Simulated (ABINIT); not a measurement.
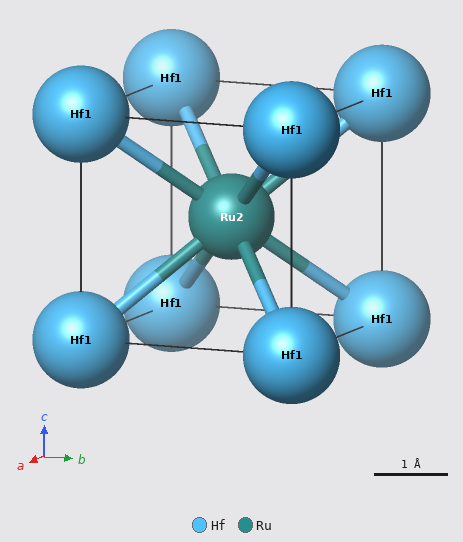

The structure (ball-and-stick view of the cell of the calculation, seen slightly off an axis; atoms are numbered from 1 in the order of the input). An atom can appear more than once, as a periodic image. Near neighbours in the periodic cell (some may lie outside the picture): Hf has 8 Ru at 2.75 Å; Ru has 8 Hf at 2.75 Å.

## Run report: HfRu, phonon calculation (part 1 of 2)

HfRu (Pm-3m, 2 atoms in the cell), computed with Kohn-Sham DFT of a periodic cell, LDA, spin-orbit coupling, JTH PAW LDA v2.0, no spin polarisation (ABINIT 10.8.3).

The structure derives from an entry of the Crystallography Open Database.

Input file
```
# Datasets
ndtset 2

# Pseudopotentials
pp_dirpath "./"
pseudos "Hf.LDA_PW-JTH.xml, Ru.LDA_PW-JTH.xml"

# Structure
acell 3*1.0 Angstrom
rprim
     3.1803694000     0.0000000000     0.0000000000
     0.0000000000     3.1803694000     0.0000000000
     0.0000000000     0.0000000000     3.1803694000
ntypat 2
znucl 72 44
natom 2
typat 1 2
chkprim 0
chksymtnons 0
tolsym 1.0e-6
xred
            0.0            0.0            0.0
            1/2            1/2            1/2

# Plane-wave basis
ecut 17.0
pawecutdg 34.0
ecutsm 0.5

# k points
ngkpt 10 10 10
nshiftk 1
shiftk 0.0 0.0 0.0

# Exchange and correlation
ixc 7

# Bands and occupations
nband 40
occopt 6
tsmear 0.02 eV

# Spin
nspinor 2
nspden 1
pawspnorb 1

# SCF cycle
nstep 80

# Output
prteig 0
prtebands 0
prtwf 0
prtden 0
prtpot 0

# Dataset 1: ground state
kptopt1 4
tolvrs1 1.0e-11
prtwf1 1
tolwfr1 1.0e-14
nbdbuf1 4
nline1 6

# Dataset 2: response at q = 0 to atomic displacements
rfphon2 1
rfatpol2 1 2
rfdir2 1 1 1
getwfk2 1
kptopt2 3
nqpt2 1
qpt2 0.0 0.0 0.0
tolvrs2 1.0e-6
```

File mrgddb.in
```
merged_DDB
HfRu
2
runo_DS1_DDB
runo_DS2_DDB
```

File anaddb.abi
```
ddb_filepath "merged_DDB"
output_file "anaddb.abo"
outdata_prefix "ana"
asr 1
chneut 0
dipdip 0
dieflag 0
enunit 0
eivec 1
nph1l 1
qph1l 0.0 0.0 0.0 1.0
```

Run as:
```bash
abinit run.abi > log 2>&1
mrgddb < mrgddb.in > mrgddb.log 2>&1
anaddb anaddb.abi > anaddb.log 2>&1
```

The program's output
```
.Version 10.8.3 of ABINIT
 DATASET    1 : space group P4 3 2 (#207); Bravais cP (primitive cubic)
================================================================================
 Values of the parameters that define the memory need for DATASET  1.
     intxc =       0    ionmov =       0      iscf =      17    lmnmax =      18
     lnmax =       6     mgfft =      24  mpssoang =       3    mqgrid =    3001
     natom =       2  nloc_mem =       2    nspden =       1   nspinor =       2
    nsppol =       1      nsym =      24    n1xccc =       1    ntypat =       2
    occopt =       6   xclevel =       1
       mpw =         740          nfft =       13824          nkpt =          60
 PAW method is used; the additional fine FFT grid is defined by:
   mgfftf=        32    nfftf =     32768
================================================================================
================================================================================

 DATASET    2 : space group P4 3 2 (#207); Bravais cP (primitive cubic)
================================================================================
 Values of the parameters that define the memory need for DATASET  2 (RF).
     intxc =       0      iscf =       7    lmnmax =      18     lnmax =       6
     mgfft =      24  mpssoang =       3    mqgrid =    3001     natom =       2
  nloc_mem =       2    nspden =       1   nspinor =       2    nsppol =       1
      nsym =      24    n1xccc =       1    ntypat =       2    occopt =       6
   xclevel =       1
      nfft =       13824          nkpt =        1000
================================================================================
================================================================================

--------------------------------------------------------------------------------
------------- Echo of variables that govern the present computation ------------
--------------------------------------------------------------------------------
 -outvars: echo values of preprocessed input variables --------
            acell      1.8897261259E+00  1.8897261259E+00  1.8897261259E+00 Bohr
              amu      1.78490000E+02  1.01070000E+02
          chkprim           0
      chksymtnons           0
             ecut      1.70000000E+01 Hartree
           ecutsm      5.00000000E-01 Hartree
           getwfk1          0
           getwfk2          1
             iscf1         17
             iscf2          7
                       outvar_i_n : Printing only first  50 k-points.
              ixc           7
           jdtset        1    2
                       outvar_i_n : Printing only first  50 k-points.
           kptopt1          4
           kptopt2          3
         kptrlatt       10    0    0      0   10    0      0    0   10
          kptrlen      6.01002715E+01
            natom           2
            nband1         40
            nband2         40
           nbdbuf           4
           ndtset           2
            ngfft          24      24      24
          ngfftdg          32      32      32
             nkpt1         60
             nkpt2       1000
            nline1          6
            nline2          4
             nqpt1          0
             nqpt2          1
          nspinor           2
            nstep          80
             nsym          24
           ntypat           2
                       prtocc : prtvol=0, do not print more k-points.
                       prtocc : prtvol=0, do not print more k-points.
           occopt           6
        optdriver1          0
        optdriver2          1
        pawcpxocc           2
        pawecutdg      3.40000000E+01 Hartree
        pawspnorb           1
           prtden           0
        prtebands           0
           prteig           0
            prtwf1          1
            prtwf2          0
           rfphon1          0
           rfphon2          1
            rprim      3.1803694000E+00  0.0000000000E+00  0.0000000000E+00
                       0.0000000000E+00  3.1803694000E+00  0.0000000000E+00
                       0.0000000000E+00  0.0000000000E+00  3.1803694000E+00
          spgroup         207
           tolsym      1.00000000E-06
           tolvrs1     1.00000000E-11
           tolvrs2     1.00000000E-06
           tolwfr1     1.00000000E-14
           tolwfr2     0.00000000E+00
           tsmear      7.34986444E-04 Hartree
            typat      1  2
           useylm           1
                       outvars : Printing only first  50 k-points.
           xangst      0.0000000000E+00  0.0000000000E+00  0.0000000000E+00
                       1.5901847000E+00  1.5901847000E+00  1.5901847000E+00
            xcart      0.0000000000E+00  0.0000000000E+00  0.0000000000E+00
                       3.0050135726E+00  3.0050135726E+00  3.0050135726E+00
             xred      0.0000000000E+00  0.0000000000E+00  0.0000000000E+00
                       5.0000000000E-01  5.0000000000E-01  5.0000000000E-01
            znucl       72.00000   44.00000

================================================================================

 chkinp: Checking input parameters for consistency, jdtset=   1.

 chkinp: Checking input parameters for consistency, jdtset=   2.

================================================================================
== DATASET  1 ==================================================================

--- !DatasetInfo
iteration_state: {dtset: 1, }
dimensions: {natom: 2, nkpt: 60, mband: 40, nsppol: 1, nspinor: 2, nspden: 1, mpw: 740, }
cutoff_energies: {ecut:  17.0, pawecutdg:  34.0, }
electrons: {nelect:   2.80000000E+01, charge:   0.00000000E+00, occopt:   6.00000000E+00, tsmear:   7.34986444E-04, }
meta: {optdriver: 0, ionmov: 0, optcell: 0, iscf: 17, paral_kgb: 0, }
...

 Exchange-correlation functional for the present dataset will be:
  LDA: Perdew-Wang 92 LSD fit to Ceperley-Alder data - ixc=7
  J.P.Perdew and Y.Wang, PRB 45, 13244 (1992)

 Real(R)+Recip(G) space primitive vectors, cartesian coordinates (Bohr,Bohr^-1):
 R(1)=  6.0100271  0.0000000  0.0000000  G(1)=  0.1663886  0.0000000  0.0000000
 R(2)=  0.0000000  6.0100271  0.0000000  G(2)=  0.0000000  0.1663886  0.0000000
 R(3)=  0.0000000  0.0000000  6.0100271  G(3)=  0.0000000  0.0000000  0.1663886
 Unit cell volume ucvol=  2.1708474E+02 bohr^3
 Angles (23,13,12)=  9.00000000E+01  9.00000000E+01  9.00000000E+01 degrees

 Coarse grid specifications (used for wave-functions):

 getcut: wavevector=  0.0000  0.0000  0.0000  ngfft=  24  24  24
         ecut(hartree)=     17.000   => boxcut(ratio)=   2.15152

 Fine grid specifications (used for densities):

 getcut: wavevector=  0.0000  0.0000  0.0000  ngfft=  32  32  32
         ecut(hartree)=     34.000   => boxcut(ratio)=   2.02847

--- Pseudopotential description ------------------------------------------------
- pspini: atom type   1  psp file is ./Hf.LDA_PW-JTH.xml
 Pseudopotential format is: paw10
 basis_size (lnmax)=  6 (lmn_size= 18), orbitals=   0   0   1   1   2   2
 Spheres core radius: rc_sph= 2.41119446
 Shapefunction is SIN type: shapef(r)=[sin(pi*r/rshp)/(pi*r/rshp)]**2
 Radius for shape functions =  2.41119446
 Compensation charge density is not taken into account in XC energy/potential

- pspini: atom type   2  psp file is ./Ru.LDA_PW-JTH.xml
 Pseudopotential format is: paw10
 basis_size (lnmax)=  6 (lmn_size= 18), orbitals=   0   0   1   1   2   2
 Spheres core radius: rc_sph= 2.21046734
 Shapefunction is SIN type: shapef(r)=[sin(pi*r/rshp)/(pi*r/rshp)]**2
 Radius for shape functions =  2.00219127
 Compensation charge density is not taken into account in XC energy/potential

   3.44111351E+03                                ecore*ucvol(ha*bohr**3)
--------------------------------------------------------------------------------

================================================================================

--- !BeginCycle
iteration_state: {dtset: 1, }
solver: {iscf: 17, nstep: 80, nline: 6, wfoptalg: 10, }
tolerances: {tolwfr: 1.00E-14, tolvrs: 1.00E-11, }
...

     iter   Etot(hartree)      deltaE(h)  residm     nres2
 ETOT  1  -145.16441905315    -1.452E+02 4.727E+00 8.316E+00
 ETOT  2  -146.37860566681    -1.214E+00 2.554E-03 1.357E+01
 ETOT  3  -146.31413980383     6.447E-02 1.526E-02 1.728E+00
 ETOT  4  -146.31259409795     1.546E-03 9.439E-04 4.449E-01
 ETOT  5  -146.31090725898     1.687E-03 4.705E-04 1.273E-02
 ETOT  6  -146.31084746117     5.980E-05 1.369E-05 1.273E-03
 ETOT  7  -146.31085137000    -3.909E-06 5.933E-07 1.916E-04
 ETOT  8  -146.31085020896     1.161E-06 2.824E-07 2.478E-06
 ETOT  9  -146.31085023523    -2.627E-08 2.491E-09 8.310E-08
 ETOT 10  -146.31085023443     7.990E-10 2.843E-10 2.320E-08
 ETOT 11  -146.31085023439     4.124E-11 8.030E-12 2.750E-09
 ETOT 12  -146.31085023439    -1.478E-12 1.393E-12 1.838E-10
 ETOT 13  -146.31085023440    -3.809E-12 1.292E-13 4.490E-11
 ETOT 14  -146.31085023440    -1.705E-13 6.870E-14 1.112E-12
 ETOT 15  -146.31085023440    -3.411E-13 9.985E-15 4.412E-14

 At SCF step   15  max residual=  9.98E-15 < tolwfr=  1.00E-14 AND nres2   =  4.41E-14 < tolvrs=  1.00E-11 =>converged.

 Cartesian components of stress tensor (hartree/bohr^3)
  sigma(1 1)=  2.04781019E-05  sigma(3 2)=  0.00000000E+00
  sigma(2 2)=  2.04781019E-05  sigma(3 1)=  0.00000000E+00
  sigma(3 3)=  2.04781019E-05  sigma(2 1)=  0.00000000E+00

--- !ResultsGS
iteration_state: {dtset: 1, }
comment   : Summary of ground state results
lattice_vectors:
- [  6.0100271,   0.0000000,   0.0000000, ]
- [  0.0000000,   6.0100271,   0.0000000, ]
- [  0.0000000,   0.0000000,   6.0100271, ]
lattice_lengths: [   6.01003,    6.01003,    6.01003, ]
lattice_angles: [ 90.000,  90.000,  90.000, ] # degrees, (23, 13, 12)
lattice_volume:   2.1708474E+02
convergence: {deltae: -3.411E-13, res2:  4.412E-14, residm:  9.985E-15, diffor: null, }
etotal    :  -1.46310850E+02
entropy   :   0.00000000E+00
fermie    :   1.89904080E-01
cartesian_stress_tensor: # hartree/bohr^3
- [  2.04781019E-05,   0.00000000E+00,   0.00000000E+00, ]
- [  0.00000000E+00,   2.04781019E-05,   0.00000000E+00, ]
- [  0.00000000E+00,   0.00000000E+00,   2.04781019E-05, ]
pressure_GPa:  -6.0249E-01
xred      :
- [  0.0000E+00,   0.0000E+00,   0.0000E+00, Hf]
- [  5.0000E-01,   5.0000E-01,   5.0000E-01, Ru]
cartesian_forces: # hartree/bohr
- [ -0.00000000E+00,  -0.00000000E+00,  -0.00000000E+00, ]
- [ -0.00000000E+00,  -0.00000000E+00,  -0.00000000E+00, ]
force_length_stats: {min:   0.00000000E+00, max:   0.00000000E+00, mean:   0.00000000E+00, }
...

 Integrated electronic density in atomic spheres:
 ------------------------------------------------
 Atom  Sphere_radius  Integrated_density
    1        2.41119          9.64951279
    2        2.21047         13.80973818

================================================================================

 ----iterations are completed or convergence reached----

 Mean square residual over all n,k,spin=   33.236E-16; max=  99.849E-16
 reduced coordinates (array xred) for    2 atoms
       0.000000000000      0.000000000000      0.000000000000
       0.500000000000      0.500000000000      0.500000000000
 rms dE/dt=  0.0000E+00; max dE/dt=  0.0000E+00; dE/dt below (all hartree)
    1       0.000000000000      0.000000000000      0.000000000000
    2       0.000000000000      0.000000000000      0.000000000000

 cartesian coordinates (angstrom) at end:
    1      0.00000000000000     0.00000000000000     0.00000000000000
    2      1.59018470000000     1.59018470000000     1.59018470000000

 cartesian forces (hartree/bohr) at end:
    1     -0.00000000000000    -0.00000000000000    -0.00000000000000
    2     -0.00000000000000    -0.00000000000000    -0.00000000000000
 frms,max,avg= 0.0000000E+00 0.0000000E+00   0.000E+00  0.000E+00  0.000E+00 h/b

 cartesian forces (eV/Angstrom) at end:
    1     -0.00000000000000    -0.00000000000000    -0.00000000000000
    2     -0.00000000000000    -0.00000000000000    -0.00000000000000
 frms,max,avg= 0.0000000E+00 0.0000000E+00   0.000E+00  0.000E+00  0.000E+00 e/A
 length scales=  1.889726125908  1.889726125908  1.889726125908 bohr
              =  1.000000000000  1.000000000000  1.000000000000 angstroms
 Fermi (or HOMO) energy (hartree) =   0.18990   Average Vxc (hartree)=  -0.47382
 Eigenvalues (hartree) for nkpt=  60  k points:
 kpt#   1, nband= 40, wtk=  0.00100, kpt=  0.0000  0.0000  0.0000 (reduced coord)
  -2.47560   -2.47560   -2.08068   -2.08068   -1.45801   -1.45801   -1.33527   -1.33527
  -1.33527   -1.33527   -1.10199   -1.10199   -0.84134   -0.84134   -0.84134   -0.84134
  -0.10679   -0.10679   -0.00478   -0.00478   -0.00478   -0.00478    0.12275    0.12275
   0.12275    0.12275    0.13115    0.13115    0.26884    0.26884    0.26884    0.26884
   0.40279    0.40279    0.40279    0.40279    0.41984    0.41984    0.47941    0.47941
      occupation numbers for kpt#   1
   1.00000    1.00000    1.00000    1.00000    1.00000    1.00000    1.00000    1.00000
   1.00000    1.00000    1.00000    1.00000    1.00000    1.00000    1.00000    1.00000
   1.00000    1.00000    1.00000    1.00000    1.00000    1.00000    1.00000    1.00000
   1.00000    1.00000    1.00000    1.00000    0.00000    0.00000    0.00000    0.00000
   0.00000    0.00000    0.00000    0.00000    0.00000    0.00000    0.00000    0.00000
 prteigrs : prtvol=0 or 1, do not print more k-points.
```

Hardware: one thread of Arm Neoverse V1.
